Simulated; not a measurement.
**Single-point calculation, with input and output: Pt**

- system: Pt (I4/mmm, 2 atoms in the cell)
- method: DFT LDA, scalar-relativistic, plane waves, PAW, no spin polarisation

The structure derives from a Materials Project entry. It belongs to a series of runs on one base structure; here: band edges of the strained film's bulk.

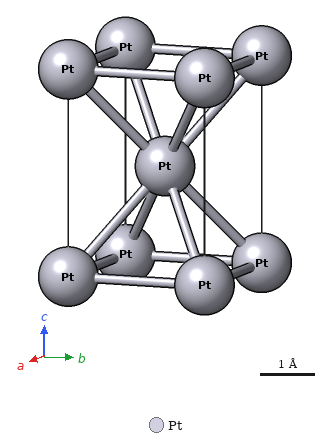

**Figure 1.** The input geometry (ball-and-stick view of the reduced cell, seen slightly off an axis). Near neighbours in the crystal (not all of them lie inside the picture): Pt has 12 Pt at 2.74 to 2.80 Å.

Input
```yaml
crystal:
  lattice:
    - [3.9621891213, 0.0, -1.0e-10]
    - [0.0, 3.9621891213, 0.0]
    - [-1.9810945606, 0.0, 1.8995538485]
  atoms:
    - { symbol: Pt, position: [0.0, 0.0, 0.0] }
    - { symbol: Pt, position: [0.5, 0.5, 0.0] }
basis:
  ecutwfc: 420
kpoints:
  mp_grid: { grid: [9, 9, 18] }
hamiltonian:
  xc: lda
scf:
  occupations: { method: gaussian, width: 0.1 }
output:
  forces: true
  stress: true
  eigenvalues: true
```

Machine: 4 threads of Intel Xeon (Granite Rapids), 32 GiB of memory available, shared host.

Run as:
```bash
dft run input.yaml --threads 4 --pin off --max-ram 8192MiB --backend cpu --events-out ev --progress --plain --runs-dir out
```

Log
```
Engine: dft, x86_64-unknown-linux-gnu
Pseudopotentials: kind: paw
Pseudopotential: Pt, paw, valence charge 18, recommended cutoff 420 eV (normal), Pt.paw
Functional definition: SPW92
  exchange = slater_x
  correlation = pw_c
Crystal: 2 atoms, lattice volume = 29.821 Å³
Basis set: ecut = 420 eV, 585 PW (Γ)
Bands: 22, of which v1, the nominal top of the filled ones, is band 18 counted from 1 (17 counted from 0)
Symmetry: 16 space group operations
Space group: I4/mmm (ITA 139), of the structure as read, at distance tolerance 3.1e-5 Å
k-points: 250 of 1458
Non-local potential: Pt, projectors of the file, l = 0: 3, l = 1: 2, l = 2: 2, l = 3: 1
PAW form: soft (Blöchl's): semilocal exchange-correlation on the pseudo side does not see the compensation charge
PAW frozen core: Pt, regenerated for the run's functional, and the local potential with it (the file was generated under x = pbe(κ = 0.804, μ = 0.2195149727645171), c = pbe(β = 0.06672455060314922))
PAW one-centre angular grid: Pt, 590 points (default); XC on 64 Gauss nodes
Initial density: superposition of atomic densities (neutral atoms: chi_scale 0, normalization atom), corrected by the library's trained network
Initial wavefunctions: pseudopotential atomic-orbital guess
Functional: x = slater, c = lda
SCF iter   1: F=—  HF=-24489.971096 eV  |F-HF|=—  |Δ(HF+E_count)|=         —  Δρ=7.02e-3  dr2=6.40e-3  ethr=1.77e-3  ⟨swp⟩=5.0  Hψ=21764  notcnv=0
preconditioner: auto → Kerker (q_TF=auto, 2.815 Å⁻¹)  [metal: Δε(μ)=0.020 eV  Ē_g=9.469 eV  σ=0.100 eV  W_gap=0.11  n_scr=14 (ndim 8)  ℏωp=30.4 eV  f_vac=0.000  D(μ)=3.65/eV (n_scr^D=48)]
SCF iter   2: F=—  HF=-24489.971036 eV  |F-HF|=—  |Δ(HF+E_count)|=   6.01e-5  Δρ=3.65e-3  dr2=1.54e-3  ethr=1.78e-5  ⟨swp⟩=2.0  Hψ=9168  notcnv=0
SCF iter   3: F=—  HF=-24489.970643 eV  |F-HF|=—  |Δ(HF+E_count)|=   3.93e-4  Δρ=2.78e-4  dr2=6.09e-6  ethr=4.29e-6  ⟨swp⟩=2.0  Hψ=7653  notcnv=0
SCF iter   4: F=—  HF=-24489.970643 eV  |F-HF|=—  |Δ(HF+E_count)|=   3.23e-7  Δρ=3.88e-5  dr2=1.84e-7  ethr=1.69e-8  ⟨swp⟩=2.3  Hψ=8999  notcnv=0
iter 5 did not close the SCF: its close was put off for the readings that it lacked (scf_convergence_deferred on its scf_iter line)
SCF iter   5: F=-24489.970643 eV  HF=-24489.970643 eV  |F-HF|=5.33e-9  |Δ(HF+E_count)|=   6.02e-9  Δρ=8.30e-6  dr2=1.53e-8  ethr=5.12e-10  ⟨swp⟩=1.5  Hψ=7036  notcnv=0
SCF iter   6: F=-24489.970643 eV  HF=-24489.970643 eV  |F-HF|=6.55e-11  |Δ(HF+E_count)|=   2.12e-9  Δρ=2.16e-6  dr2=7.49e-10  ethr=4.26e-11  ⟨swp⟩=2.0  Hψ=17360  notcnv=0
SCF 1 converged in 6 iterations: F = -24489.970643 eV  dr2 = 7.49e-10
  greatest PAW one-centre occupation: 1.000 electrons in one spin orbital (limit 2), on the Pt atom at site 1 (counted from 0), in its partial waves of l = 0
SCF converged after 6 iterations
Free energy (F): -24489.970643 eV
Harris-Foulkes:  -24489.970643 eV  (|F-HF|=6.55e-11)
Internal energy: -24489.952196 eV  (E = F + TS)
E sigma→0 (E₀):  -24489.961419 eV
Entropy (-TS):   -0.018447 eV (-9.224 meV/atom)
Fermi energy:    23.383848 eV
--- Per-component energies (eV) ---
  E_band       = -260.087887
  E_kinetic    = 1277.795286
  E_local      = -2906.261338  (includes V_loc(G=0)·N_el)
  E_nonlocal   = 413.711452
  E_hartree    = 1075.337805
  E_xc         = -521.452252
  E_vxc        = -606.358937  (∫ρ·V_xc dr)
  E_paw        = -18355.271866  (= ΣΔE_a)
  E_vpaw       = -589.649826  (= ΣTr[D̂ρ^β])
  E_aug_tail   = 0.000343  (compensation charges beyond the density's cutoff)
  E_ewald      = -5474.739366
  E_core_change = 0.927739  (= ΣΔE_core)
  E_smearing   = -0.018447  (= −TS)
  E_closure    = 0.000000  (closes the sum)
  Σ components = -24489.970643   (vs F -24489.970643, Δ=0.00e0)
--- Forces (eV/Å), atoms counted from 1 ---
  atom   1  Pt     0.00000000    -0.00000000    -0.00000000
  atom   2  Pt    -0.00000000     0.00000000    -0.00000000
  max |Σ_I F_I| component: 5.92e-30 eV/Å
--- Stress (GPa, compression-positive) ---
       -4.371498       0.000000       0.000000
        0.000000      -4.371497       0.000000
        0.000000       0.000000      -0.008561
  P = ⅓ Tr σ = -2.9172 GPa (-29.172 kbar)
--- Band table (eV; the first three rows and the last of 250) ---
  k-point 0: bands = ["-75.2847", "-75.2401", "-29.6323", "-29.3518", "-29.3162", "-29.1661", "-29.1661", "-29.1531", "12.9665", "16.1330", "16.6302", "19.3468", "19.3468", "19.8328", "21.4261", "22.0109", "23.4095", "23.6803", "24.0797", "24.8383", "31.9516", "34.8740"]
  k-point 1: bands = ["-75.2832", "-75.2401", "-29.6229", "-29.3525", "-29.3258", "-29.1726", "-29.1726", "-29.1685", "13.1453", "16.2688", "16.7339", "19.4342", "19.4342", "19.7042", "21.4782", "21.8875", "22.8815", "23.2415", "23.6810", "26.1342", "31.6053", "34.7532"]
  k-point 2: bands = ["-75.2787", "-75.2400", "-29.5958", "-29.3541", "-29.3537", "-29.2124", "-29.1912", "-29.1912", "13.6673", "16.6516", "17.0442", "19.3502", "19.6949", "19.6949", "21.4992", "21.5432", "21.6301", "22.7594", "23.6827", "27.7987", "30.9214", "34.3534"]
  k-point 249: bands = ["-75.2543", "-75.2492", "-29.5012", "-29.4739", "-29.3730", "-29.3326", "-29.2582", "-29.2367", "16.8780", "17.4606", "18.6557", "18.6694", "18.9173", "19.3719", "20.6106", "20.8655", "21.0979", "21.6129", "24.2768", "25.0161", "34.7290", "35.6955"]
```

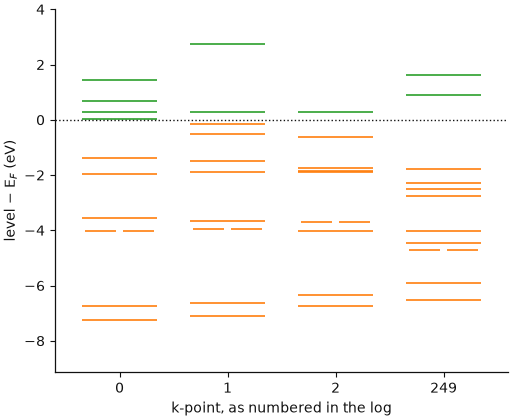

**Figure 2.** Kohn–Sham levels near the Fermi level (dotted) at the few k-points that the log prints; levels within 0.02 eV of each other stand side by side. The system is metallic on the full mesh.

Summary

| quantity | value |
| --- | --- |
| outcome | converged |
| space group (tolerance 0.01 Å) | I4/mmm (139) |
| electrons treated | 36 |
| free energy | −24489.9706 eV |
| Fermi energy | 23.384 eV |
| gap on the k-point mesh | none (metallic) |
| pressure | −2.92 GPa |
| largest force (length of the vector) | under 0.001 eV/Å |
| wall time | 1.1 s (CPU time 3.7 s) |
| peak memory | 0.43 GiB |

Notes

Spin–orbit coupling is left out, which matters for Pt.
